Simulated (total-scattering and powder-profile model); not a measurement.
# Preferred orientation in the powder pattern of CaGaSi

CaGaSi, hexagonal, space group P6̄m2 (No. 187), with a = 4.108 Å and c = 4.408 Å (computed by DFT). The lines were simulated for Cu Kα₁ and Kα₂ radiation, once for crystallites that point in all directions alike and once for a sample with a preferred orientation. Lines that stand closer than their width are drawn as one, and each pattern is scaled to its own strongest.

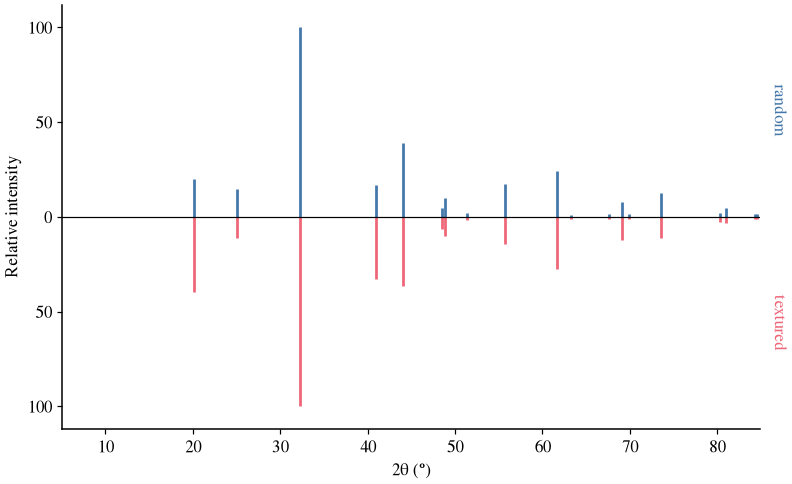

(001) at 20.1° changes most, from 20 % to 40 % of the strongest peak. The texture follows the March–Dollase function with parameter 1.5, over 1: crystallites lie mostly with (010) planes standing on the sample's surface, as needles do, and reflections of planes near to (010) lose. Positions don't change, so such a pattern still fits the lattice but not the intensities that the structure alone would give. Whether CaGaSi takes this structure at room conditions isn't tested here.
